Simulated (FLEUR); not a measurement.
**Energy of NiSi along an even scaling of the cell**

System: NiSi (Pmmn, 4 atoms in the cell).
Method: Kohn-Sham DFT of a periodic cell, PBEsol, all-electron, spin-polarised (FLEUR MaX-R8.1 (later development tree)).

The 7 runs differ only in the geometry, by an even scaling of the cell at fixed fractional positions. The structure derives from a Materials Project entry.

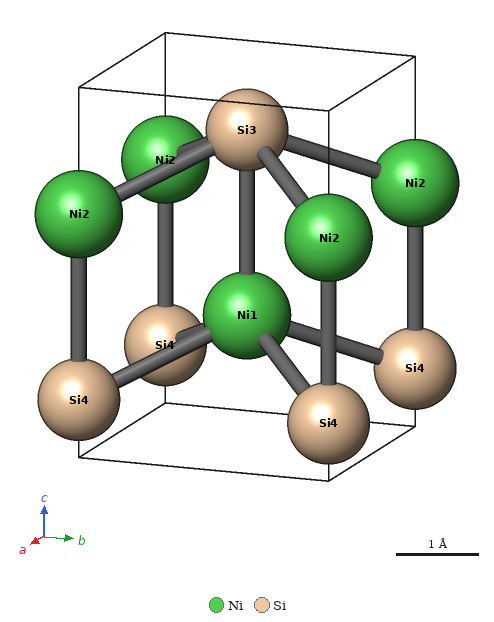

Figure 1. The structure of run 4 (ball-and-stick view of the cell of the calculation, seen slightly off an axis; atoms are numbered from 1 in the order of the input). An atom can appear more than once, as a periodic image.

## Input of run 4
```
<?xml version="1.0" encoding="UTF-8" standalone="no"?>
<fleurInput fleurInputVersion="0.39">
   <comment>
      SiNi                                                                                                
   </comment>
   <calculationSetup>
      <cutoffs Kmax="5.27" Gmax="16.3" GmaxXC="16.3" numbands="0"/>
      <scfLoop itmax="60" minDistance="0.00001" maxIterBroyd="15" imix="Anderson" alpha="0.05" precondParam="0.0" spinf="2.0" sdNocoIR="T"/>
      <coreElectrons ctail="T" frcor="F" kcrel="0" coretail_lmax="0"/>
      <xcFunctional name="PBEs" relativisticCorrections="F"/>
      <magnetism jspins="2"/>
      <soc l_soc="F" theta="0.0" phi="0.0" spav="F"/>
      <expertModes spex="0" secvar="F"/>
      <geometryOptimization l_f="T" forcealpha="1.0" forcemix="BFGS" epsdisp="0.0005" epsforce="0.0002"/>
      <ldaU l_linMix="F" mixParam="0.05" spinf="1.0"/>
   </calculationSetup>
   <cell>
      <bzIntegration valenceElectrons="60.0" mode="hist" fermiSmearingEnergy="0.00183747">
         <kPointListSelection listName="default-1"/>
         <!-- k-points included here -->
         <xi:include xmlns:xi="http://www.w3.org/2001/XInclude" href="kpts.xml"> </xi:include>
      </bzIntegration>
      <!-- symmetry operations included here -->
      <xi:include xmlns:xi="http://www.w3.org/2001/XInclude" href="sym.xml"> </xi:include>
      <bulkLattice scale="1.0">
         <bravaisMatrix>
            <row-1>    5.5610305949083836     0.0000000000000000     0.0000000000000000</row-1>
            <row-2>    0.0000000000000000     6.1989168701306019     0.0000000000000000</row-2>
            <row-3>    0.0000000000000000     0.0000000000000000     8.8390933387976247</row-3>
         </bravaisMatrix>
      </bulkLattice>
   </cell>
   <atomSpecies>
      <species name="Nickel (Ni1.000" element="Ni" atomicNumber="28">
         <mtSphere radius="2.11" gridPoints="717" logIncrement="0.017"/>
         <atomicCutoffs lmax="9" lnonsphr="9"/>
         <electronConfig flipSpins="F">
            <coreConfig>(1s1/2) (2s1/2) (2p1/2) (2p3/2)</coreConfig>
            <valenceConfig>(3s1/2) (3p1/2) (3p3/2) (4s1/2) (3d3/2) (3d5/2)</valenceConfig>
            <stateOccupation state="(3d3/2)" spinUp="1.6" spinDown="1.6"/>
            <stateOccupation state="(3d5/2)" spinUp="2.9" spinDown="1.9"/>
         </electronConfig>
         <energyParameters s="4" p="4" d="3" f="4"/>
         <lo type="SCLO" l="0" n="3" eDeriv="0"/>
         <lo type="SCLO" l="1" n="3" eDeriv="0"/>
         <lo type="SCLO" l="1" n="3" eDeriv="1"/>
         <lo type="SCLO" l="2" n="3" eDeriv="2"/>
         <lo type="SCLO" l="3" n="4" eDeriv="2"/>
      </species>
      <species name="Silicon (Si)" element="Si" atomicNumber="14">
         <mtSphere radius="1.86" gridPoints="635" logIncrement="0.018"/>
         <atomicCutoffs lmax="8" lnonsphr="8"/>
         <electronConfig flipSpins="F">
            <coreConfig>(1s1/2)</coreConfig>
            <valenceConfig>(2s1/2) (2p1/2) (2p3/2) (3s1/2) (3p1/2) (3p3/2)</valenceConfig>
            <stateOccupation state="(3p1/2)" spinUp="0.333333" spinDown="0.333333"/>
            <stateOccupation state="(3p3/2)" spinUp="0.666667" spinDown="0.666667"/>
         </electronConfig>
         <energyParameters s="3" p="3" d="3" f="4"/>
         <lo type="SCLO" l="0" n="2" eDeriv="0"/>
         <lo type="SCLO" l="1" n="2" eDeriv="0"/>
         <lo type="SCLO" l="2" n="3" eDeriv="2"/>
         <lo type="SCLO" l="3" n="4" eDeriv="2"/>
      </species>
   </atomSpecies>
   <atomGroups>
      <atomGroup species="Nickel (Ni1.000">
         <relPos label="                   1">1.000/4.000 1.000/4.000 .3424955900</relPos>
         <relPos label="                   2">-1.000/4.000 -1.000/4.000 -.3424955900</relPos>
         <force calculate="T" relaxXYZ="TTT"/>
      </atomGroup>
      <atomGroup species="Silicon (Si)">
         <relPos label="                   3">1.000/4.000 1.000/4.000 -.1568568400</relPos>
         <relPos label="                   4">-1.000/4.000 -1.000/4.000 .1568568400</relPos>
         <force calculate="T" relaxXYZ="TTT"/>
      </atomGroup>
   </atomGroups>
   <output dos="F" band="F" slice="F">
      <checks vchk="F" cdinf="F"/>
      <bandDOS minEnergy="-.5*Htr" maxEnergy="0.5*Htr" sigma="0.015" storeEVData="T"/>
      <vacuumDOS vacdos="F" integ="F" star="F" nstars="0" locx1="0.0" locy1="0.0" locx2="0.0" locy2="0.0" nstm="0" tworkf="0.0"/>
      <unfoldingBand unfoldBand="F" supercellX="1" supercellY="1" supercellZ="1"/>
      <plotting iplot="0" polar="F">
         <plot TwoD="T" vec1="  1.0  0.0  0.0" vec2="  0.0  1.0  0.0" vec3="  0.0  0.0  1.0" zero="  0.0  0.0  0.0" file="plot"/>
      </plotting>
      <chargeDensitySlicing numkpt="0" minEigenval="0.0" maxEigenval="0.0" nnne="0" pallst="F"/>
      <specialOutput eonly="F"/>
      <moessbauerParams electricFieldGradient="T" isomerShift="T" coreHyperfine="T" valenceHyperfine="T"/>
      <magneticCircularDichroism mcd="F" energyLo="-10.0" energyUp="0.0"/>
   </output>
  <!-- We include the file relax.xml here to enable relaxations (see documentation) -->
  <xi:include xmlns:xi="http://www.w3.org/2001/XInclude" href="relax.xml"> <xi:fallback/> </xi:include>
</fleurInput>
```

Command:
```bash
inpgen -f crystal.txt -profile fastHighL; mpirun -n 4 fleur_MPI -pe_per_kpt 1
```

Run 3 has the same physical settings and fractional positions; its lattice vectors (Å) are:
```
   2.923020    0.000000    0.000000
   0.000000    3.258309    0.000000
   0.000000    0.000000    4.646054
```

## Results, with one run withheld

| run | volume per atom (Å³) | free energy per atom, from the lowest run given (meV) |
| --- | --- | --- |
| 1 | 10.611 | 29.57 |
| 2 | 10.837 | 12.82 |
| 3 | 11.062 | ? |
| 4 | 11.288 | 0.00 |
| 5 | 11.514 | 2.50 |
| 6 | 11.740 | 10.12 |
| 7 | 11.965 | 22.31 |

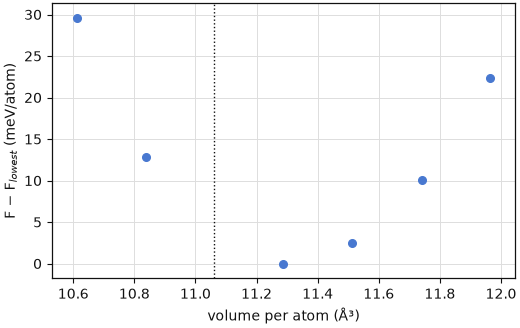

Figure 2. Free energy per atom of the runs given; the dotted line marks run 3.

Fit the runs given and predict run 3.

A cubic polynomial in V^(−2/3) (the Birch–Murnaghan form), fitted to the 6 runs given, misses them by at most 0.01 meV per atom. With x = V^(−2/3) − 0.19848 Å⁻², it reads F = 0.00014685 − 98.601 x + 4.0607e+05 x² + 4.7663e+05 x³ (meV per atom). At run 3 it gives 3.24 meV per atom, and the run itself gives 3.21. The fit has its minimum at 11.299 Å³ per atom, where V d²F/dV² gives 202 GPa. Cell shape and fractional positions are held, so this is the stiffness under even scaling; the relaxed bulk modulus wasn't computed.

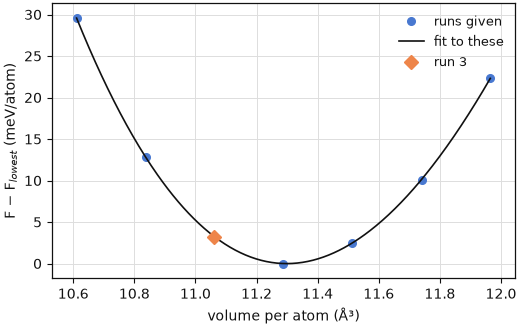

Figure 3. The fit and the withheld run.

## Output (run 3)
```
Welcome to FLEUR        (www.flapw.de)
      MaX-Release 8.1          (www.max-centre.eu)

 ========== k-point set info ==========
 Selected k-point list: default-1
 k-point list type: mesh
 9 x 8 x 6
 Number of k points: 100

 ------------Calculation Setup---------------------------
 Number of MPI-tasks      :            4
 Number of PE/node        :            4
 Number of OMP-threads    :            1
 Using exactly            1  PE per kpt
 Using exactly            1  PE per kpt
 Using exactly            1  PE per kpt
 Using exactly            1  PE per kpt
 k-points in parallel     :            4
 pe's per k-point         :            1
 No of k-point loops      :           25
 Eigenvalue solver        :       lapack
 Number of basis functions:          906
 Approximate size of matrices (H+S) per k-point:         0.012 GB
 --------------------------------------------------------

 Iteration:     1   Distance:      23.05901291 me/bohr^3

 Iteration:     2   Distance:      21.82737016 me/bohr^3

 Iteration:     3   Distance:      18.35061775 me/bohr^3

 Iteration:     4   Distance:       8.77293766 me/bohr^3

 Iteration:     5   Distance:       7.62144488 me/bohr^3

 Iteration:     6   Distance:       7.43143060 me/bohr^3

 Iteration:     7   Distance:       2.35493215 me/bohr^3

 Iteration:     8   Distance:       1.03285226 me/bohr^3

 Iteration:     9   Distance:       0.53261554 me/bohr^3

 Iteration:    10   Distance:       0.15820537 me/bohr^3

 Iteration:    11   Distance:       0.18943780 me/bohr^3

 Iteration:    12   Distance:       0.04541731 me/bohr^3

 Iteration:    13   Distance:       0.05766553 me/bohr^3

 Iteration:    14   Distance:       0.00897046 me/bohr^3

 Iteration:    15   Distance:       0.01200484 me/bohr^3

 Iteration:    16   Distance:       0.01157477 me/bohr^3

 Iteration:    17   Distance:       0.00235843 me/bohr^3

 Iteration:    18   Distance:       0.00087725 me/bohr^3

 Iteration:    19   Distance:       0.00047387 me/bohr^3

 Iteration:    20   Distance:       0.00011456 me/bohr^3

 Iteration:    21   Distance:       0.00010044 me/bohr^3

 Iteration:    22   Distance:       0.00002180 me/bohr^3

 Iteration:    23   Distance:       0.00000496 me/bohr^3

 ********************************************************************
 Run finished successfully
 Stop message:
   all done
 ********************************************************************
```

Wall-clock times with 4 atoms in the input: PBEsol equation of state (6 runs), 2.6 to 3.3 min each; PBEsol single point, 4.5 min. They ran on 4 MPI ranks of AMD EPYC 9R45 (Zen 5). This isn't a like-for-like benchmark. The hosts were shared with other jobs, which can slow a run.
